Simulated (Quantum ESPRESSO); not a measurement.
# EuGe2: parallel and opposed starts, part 2 of 3

A self-consistent run ends on one state, which hangs on the start. Several orders of EuGe2 are started in Quantum ESPRESSO and their energies compared.

Quantum ESPRESSO 7.5; PBE with U = 4.8 eV on Eu f (atomic projectors); plane waves with SSSP 1.3 efficiency PBE potentials, no spin-orbit coupling.

So far: Set-up; Run 1, typed as ferro +.

**3. Run 2, typed as antiferro q=(0,1/2,0) +−**

The cell is doubled to 6 atoms to hold this order. The wavevector q is in fractions of the reciprocal vectors of the crystal's primitive cell, as the cells of these inputs are built from it; moments change sign between cells as cos(2π q·R).

File pw.in:

```
&CONTROL
  calculation = 'scf'
  prefix = 'pwscf'
  outdir = './tmp'
  pseudo_dir = './pseudo'
  disk_io = 'nowf'
/
&SYSTEM
  ibrav = 0
  celldm(1) = 8
  nat = 6
  ntyp = 3
  ecutwfc = 38
  ecutrho = 300
  nbnd = 57
  occupations = 'smearing'
  smearing = 'fd'
  degauss = 0.00734986
  nspin = 2
  starting_magnetization(1) = 0.4118
  starting_magnetization(2) = -0.4118
  starting_magnetization(3) = 0
/
&ELECTRONS
  conv_thr = 1.2d-08
  electron_maxstep = 150
  mixing_beta = 0.3
/
ATOMIC_SPECIES
Eu1   151.9640 Eu.paw.z_17.atompaw.wentzcovitch.v1.2.upf
Eu2   151.9640 Eu.paw.z_17.atompaw.wentzcovitch.v1.2.upf
Ge     72.6300 ge_pbe_v1.4.uspp.F.UPF
CELL_PARAMETERS alat
   1.0294878053854    0.0000000000000    0.0000000000000
  -1.0294878053618    1.7831251846897    0.0000000000000
   0.0000000000000    0.0000000000000    1.0135138195668
ATOMIC_POSITIONS crystal
Eu1     0.0000000000    0.0000000000    0.0000000000
Eu2     0.0000000000    0.5000000000    0.0000000000
Ge      0.6666666700    0.1666666650    0.5157329300
Ge      0.6666666700    0.6666666650    0.5157329300
Ge      0.3333333300    0.3333333350    0.4842670700
Ge      0.3333333300    0.8333333350    0.4842670700
K_POINTS automatic
8 4 8 0 0 0
HUBBARD {atomic}
U Eu1-4f 4.8000
U Eu2-4f 4.8000
```

On the command line:

```bash
OMP_NUM_THREADS=1 mpirun -n 4 pw.x -nk 4 -in pw.in > pw.out
```

Log:

```text
[banner, memory and clock lines left out]
Program PWSCF v.7.5 starts

     file Eu.paw.z_17.atompaw.wentzcovitch.v1.2.upf: wavefunction(s)  6S 0P 5D 0D 4F 0F renormalized
     file Eu.paw.z_17.atompaw.wentzcovitch.v1.2.upf: wavefunction(s)  6S 0P 5D 0D 4F 0F renormalized
     Message from routine setup:
     using ibrav=0 with symmetry is DISCOURAGED, use correct ibrav instead

     bravais-lattice index     =            0
     lattice parameter (alat)  =       8.0000  a.u.
     unit-cell volume          =     952.5827 (a.u.)^3
     number of atoms/cell      =            6
     number of atomic types    =            3
     number of electrons       =        90.00
     number of Kohn-Sham states=           57
     kinetic-energy cutoff     =      38.0000  Ry
     charge density cutoff     =     300.0000  Ry
     scf convergence threshold =      1.2E-08
     mixing beta               =       0.3000
     number of iterations used =            8  plain     mixing
     Exchange-correlation=  SLA  PW   PBX  PBC
                           (   1   4   3   4   0   0   0)
     Hubbard projectors: atomic
     Hubbard parameters of DFT+U (Dudarev formulation) in eV:
     U(Eu1-4f) =  4.8000
     U(Eu2-4f) =  4.8000

     Internal variables: lda_plus_u =T, lda_plus_u_kind = 0

     Internal variables: orbital_resolved =F, hub_pot_fix =F, apply_U = F

     celldm(1)=   8.000000  celldm(2)=   0.000000  celldm(3)=   0.000000
     celldm(4)=   0.000000  celldm(5)=   0.000000  celldm(6)=   0.000000

     crystal axes: (cart. coord. in units of alat)
               a(1) = (   1.029488   0.000000   0.000000 )
               a(2) = (  -1.029488   1.783125   0.000000 )
               a(3) = (   0.000000   0.000000   1.013514 )

     reciprocal axes: (cart. coord. in units 2 pi/alat)
               b(1) = (  0.971357  0.560813 -0.000000 )
               b(2) = (  0.000000  0.560813  0.000000 )
               b(3) = (  0.000000 -0.000000  0.986666 )

     PseudoPot. # 1 for Eu read from file:
     Eu.paw.z_17.atompaw.wentzcovitch.v1.2.upf
     Pseudo is Projector augmented-wave + core cor, Zval = 17.0

     PseudoPot. # 2 for Eu read from file:
     Eu.paw.z_17.atompaw.wentzcovitch.v1.2.upf
     Pseudo is Projector augmented-wave + core cor, Zval = 17.0

     PseudoPot. # 3 for Ge read from file:
     ge_pbe_v1.4.uspp.F.UPF
     Pseudo is Ultrasoft + core correction, Zval = 14.0

     atomic species   valence    mass     pseudopotential
     Eu1              17.00   151.96400     Eu( 1.00)
     Eu2              17.00   151.96400     Eu( 1.00)
     Ge               14.00    72.63000     Ge( 1.00)

     Starting magnetic structure
     atomic species   magnetization
     Eu1             0.412
     Eu2            -0.412
     Ge              0.000

      4 Sym. Ops., with inversion, found

   Cartesian axes

     site n.     atom                  positions (alat units)
         1        Eu1    tau(   1) = (   0.0000000   0.0000000   0.0000000  )
         2        Eu2    tau(   2) = (  -0.5147439   0.8915626   0.0000000  )
         3        Ge     tau(   3) = (   0.5147439   0.2971875   0.5227025  )
         4        Ge     tau(   4) = (   0.0000000   1.1887501   0.5227025  )
         5        Ge     tau(   5) = (  -0.0000000   0.5943751   0.4908114  )
         6        Ge     tau(   6) = (  -0.5147439   1.4859377   0.4908114  )

     number of k points=    86  Fermi-Dirac smearing, width (Ry)=  0.0073
                       cart. coord. in units 2pi/alat
        k(    1) = (   0.0000000   0.0000000   0.0000000), wk =   0.0039062
        k(    2) = (   0.0000000   0.0000000   0.1233333), wk =   0.0078125
        k(    3) = (   0.0000000   0.0000000   0.2466666), wk =   0.0078125
        k(    4) = (   0.0000000   0.0000000   0.3699999), wk =   0.0078125
        k(    5) = (   0.0000000   0.0000000  -0.4933332), wk =   0.0039062
        [... 81 further k-points ...]

     Dense  grid:    83619 G-vectors     FFT dimensions: (  45,  96,  45)

     Smooth grid:    30137 G-vectors     FFT dimensions: (  36,  72,  32)

     Check: negative core charge=   -0.000001
     Generating pointlists ...
     new r_m :   0.3180 (alat units)  2.5437 (a.u.) for type    1
     new r_m :   0.3180 (alat units)  2.5437 (a.u.) for type    2
     new r_m :   0.2455 (alat units)  1.9643 (a.u.) for type    3

     Initial potential from superposition of free atoms

     starting charge      89.9871, renormalised to      90.0000

     STARTING HUBBARD OCCUPATIONS:

     =================== HUBBARD OCCUPATIONS ===================
     ------------------------ ATOM    1 ------------------------
     Tr[ns(  1)] (up, down, total) =   6.00000  0.00000  6.00000
     Atomic magnetic moment for atom   1 =   6.00000
     [... lines left out ...]
     ------------------------ ATOM    2 ------------------------
     Tr[ns(  2)] (up, down, total) =   0.00000  6.00000  6.00000
     Atomic magnetic moment for atom   2 =  -6.00000
     [... lines left out ...]
     Number of occupied Hubbard levels =   12.0000

     Atomic wfc used for Hubbard projectors are NOT orthogonalized

     Starting wfcs are  100 randomized atomic wfcs
     Checking if some PAW data can be deallocated...

     Self-consistent Calculation

     iteration #  1     ecut=    38.00 Ry     beta= 0.30
     Davidson diagonalization with overlap
     ethr =  1.00E-02,  avg # of iterations =  2.0

     =================== HUBBARD OCCUPATIONS ===================
     ------------------------ ATOM    1 ------------------------
     Tr[ns(  1)] (up, down, total) =   7.02952  0.02165  7.05117
     Atomic magnetic moment for atom   1 =   7.00787
     [... lines left out ...]
     ------------------------ ATOM    2 ------------------------
     Tr[ns(  2)] (up, down, total) =   0.01980  7.02842  7.04823
     Atomic magnetic moment for atom   2 =  -7.00862
     [... lines left out ...]
     Number of occupied Hubbard levels =   14.0994

     total energy              =   -2139.47324681 Ry
     estimated scf accuracy    <       1.12208247 Ry

     total magnetization       =     0.01 Bohr mag/cell
     absolute magnetization    =    15.16 Bohr mag/cell

     iteration #  2     ecut=    38.00 Ry     beta= 0.30
     Davidson diagonalization with overlap
     c_bands:  1 eigenvalues not converged
     ethr =  1.25E-03,  avg # of iterations = 10.8

     total energy              =   -2139.76512318 Ry
     estimated scf accuracy    <       0.17357735 Ry

     total magnetization       =     0.00 Bohr mag/cell
     absolute magnetization    =    14.64 Bohr mag/cell

     [... further iterations left out ...]

     iteration # 14     ecut=    38.00 Ry     beta= 0.30
     Davidson diagonalization with overlap
     ethr =  6.06E-11,  avg # of iterations =  4.9

     total energy              =   -2139.85303957 Ry
     estimated scf accuracy    <       0.00000005 Ry

     total magnetization       =    -0.00 Bohr mag/cell
     absolute magnetization    =    14.30 Bohr mag/cell

     iteration # 15     ecut=    38.00 Ry     beta= 0.30
     Davidson diagonalization with overlap
     ethr =  5.48E-11,  avg # of iterations =  2.1

     Magnetic moment per site  (integrated on atomic sphere of radius R)
     atom   1 (R=0.318)  charge= 15.1307  magn=  6.8803
     atom   2 (R=0.318)  charge= 15.1307  magn= -6.8803
     atom   3 (R=0.246)  charge= 11.9613  magn= -0.0058
     atom   4 (R=0.246)  charge= 11.9613  magn=  0.0058
     atom   5 (R=0.246)  charge= 11.9613  magn=  0.0058
     atom   6 (R=0.246)  charge= 11.9613  magn= -0.0058

     End of self-consistent calculation

     =================== HUBBARD OCCUPATIONS ===================
     ------------------------ ATOM    1 ------------------------
     Tr[ns(  1)] (up, down, total) =   6.90667  0.01146  6.91814
     Atomic magnetic moment for atom   1 =   6.89521
     [... lines left out ...]
     ------------------------ ATOM    2 ------------------------
     Tr[ns(  2)] (up, down, total) =   0.01146  6.90667  6.91813
     Atomic magnetic moment for atom   2 =  -6.89521
     [... lines left out ...]
     Number of occupied Hubbard levels =   13.8363

     Number of k-points >= 100: set verbosity='high' to print the bands.

     the Fermi energy is    11.2367 ev

!    total energy              =   -2139.85303959 Ry
     estimated scf accuracy    <          5.2E-10 Ry
     smearing contrib. (-TS)   =      -0.00667140 Ry
     internal energy E=F+TS    =   -2139.84636818 Ry

     The total energy is F=E-TS. E is the sum of the following terms:
     one-electron contribution =    -656.16779961 Ry
     hartree contribution      =     412.36303149 Ry
     xc contribution           =    -276.12594705 Ry
     ewald contribution        =    -706.41880975 Ry
     Hubbard energy            =       0.03639429 Ry
     one-center paw contrib.   =    -913.53323755 Ry

     total magnetization       =     0.00 Bohr mag/cell
     absolute magnetization    =    14.30 Bohr mag/cell

     convergence has been achieved in  15 iterations
```

Wall time 3.6 min (4 MPI ranks of Intel Xeon 6975P-C (Granite Rapids), shared host); peak memory 1.9 GiB; 15 min of CPU time.

Spin moment in the atom's sphere by atom:

```
atom  spin moment in the atom's sphere (μB)
 Eu1                                   6.88
 Eu2                                  -6.88
 Ge3                                  -0.01
 Ge4                                   0.01
 Ge5                                   0.01
 Ge6                                  -0.01
```

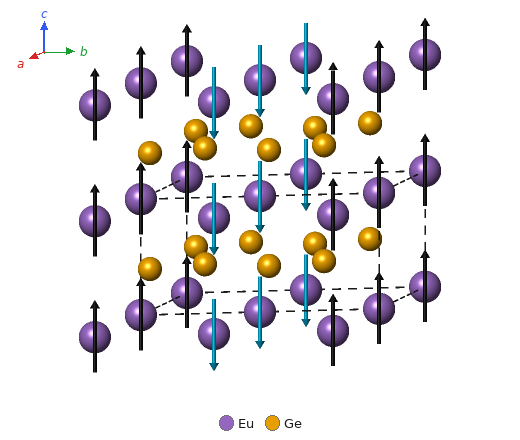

Spin moment in the atom's sphere as arrows, the longest 6.88 μB. Up and down stand for the sign. Arrows give size and sign along the axis of quantisation, drawn up and down the page. The two directions have two colours. 2×1×2 cells are drawn. Some periodic images of atoms are drawn too.

Numbers from this step:

* smearing term TS: 0.09077 eV
* magnetization: 0 μB
* absolute magnetization: 14.30 μB
* final state: antiferromagnetic

**4. Run 3, typed as antiferro q=(0,1/2,1/2) +−**

The cell is doubled to 6 atoms to hold this order.

pw.in, as its differences from that of step 3:

```diff
@@ -35,3 +35,3 @@
   -1.0294878053618    1.7831251846897    0.0000000000000
-   0.0000000000000    0.0000000000000    1.0135138195668
+  -0.5147439026809    0.8915625923449    1.0135138195668
 ATOMIC_POSITIONS crystal
@@ -39,6 +39,6 @@
 Eu2     0.0000000000    0.5000000000    0.0000000000
-Ge      0.6666666700    0.1666666650    0.5157329300
-Ge      0.6666666700    0.6666666650    0.5157329300
-Ge      0.3333333300    0.3333333350    0.4842670700
-Ge      0.3333333300    0.8333333350    0.4842670700
+Ge      0.6666666700    0.9088002000    0.5157329300
+Ge      0.6666666700    0.4088002000    0.5157329300
+Ge      0.3333333300    0.0911998000    0.4842670700
+Ge      0.3333333300    0.5911998000    0.4842670700
 K_POINTS automatic
```

Log:

```text
     [... lines left out ...]
Program PWSCF v.7.5 starts
     [... lines left out ...]
     number of atoms/cell      =            6
     [... lines left out ...]
     number of electrons       =        90.00
     number of Kohn-Sham states=           57
     kinetic-energy cutoff     =      38.0000  Ry
     charge density cutoff     =     300.0000  Ry
     scf convergence threshold =      1.2E-08
     [... lines left out ...]
      4 Sym. Ops., with inversion, found
     [... lines left out ...]
     number of k points=    78  Fermi-Dirac smearing, width (Ry)=  0.0073
     [... lines left out ...]
     iteration # 13     ecut=    38.00 Ry     beta= 0.30
     [... lines left out ...]
     Magnetic moment per site  (integrated on atomic sphere of radius R)
     atom   1 (R=0.318)  charge= 15.1304  magn=  6.8738
     atom   2 (R=0.318)  charge= 15.1304  magn= -6.8738
     atom   3 (R=0.246)  charge= 11.9613  magn= -0.0004
     atom   4 (R=0.246)  charge= 11.9613  magn=  0.0004
     atom   5 (R=0.246)  charge= 11.9613  magn= -0.0004
     atom   6 (R=0.246)  charge= 11.9613  magn=  0.0004
     [... lines left out ...]
     Tr[ns(  1)] (up, down, total) =   6.90674  0.01143  6.91818
     [... lines left out ...]
     Tr[ns(  2)] (up, down, total) =   0.01143  6.90675  6.91818
     [... lines left out ...]
     the Fermi energy is    11.2405 ev
!    total energy              =   -2139.85259854 Ry
     estimated scf accuracy    <          8.1E-09 Ry
     smearing contrib. (-TS)   =      -0.00673726 Ry
     [... lines left out ...]
     total magnetization       =     0.00 Bohr mag/cell
     absolute magnetization    =    14.24 Bohr mag/cell
     convergence has been achieved in  13 iterations
```

Run time: 3.3 min. Hardware: 4 MPI ranks; peak memory 1.9 GiB; 13 min of CPU time.

Spin moment in the atom's sphere by atom:

```
atom  spin moment in the atom's sphere (μB)
 Eu1                                   6.87
 Eu2                                  -6.87
 Ge3                                   0.00
 Ge4                                   0.00
 Ge5                                   0.00
 Ge6                                   0.00
```

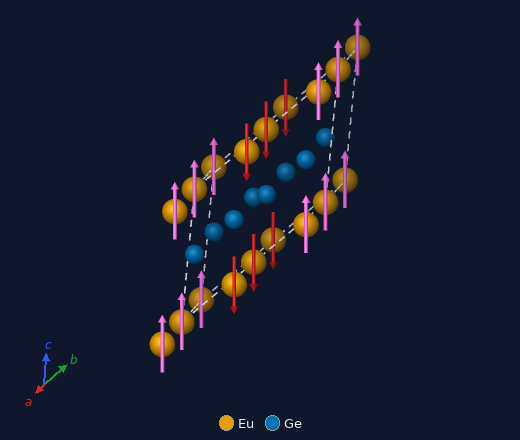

Spin moment in the atom's sphere as arrows, the longest 6.87 μB. Up and down stand for the sign. Arrows give size and sign along the axis of quantisation, drawn up and down the page. The two directions have two colours. 2×1×1 cells are drawn. Some periodic images of atoms are drawn too.

This step gave:

* smearing term TS: 0.09167 eV
* magnetization: 0 μB
* absolute magnetization: 14.24 μB
* final state: antiferromagnetic

(Part 2 of 3 ends here.)

[Logs and program files are shortened in this print: banners, set-up blocks, solver, clock and traceback lines can be left out without a mark of their own.]

[Logs are printed without paths, hosts, clocks, repeated set-up lines and the standing remarks that a program may print on its own settings, such as how far it seeks lower states.]

[Hosts, paths, dates, database ids (printed as entryN), source tags and the programs' standing remarks are cut or masked in the printed files.]

[Where a cell is said to come from a database of computed structures, the database is the Materials Project.]
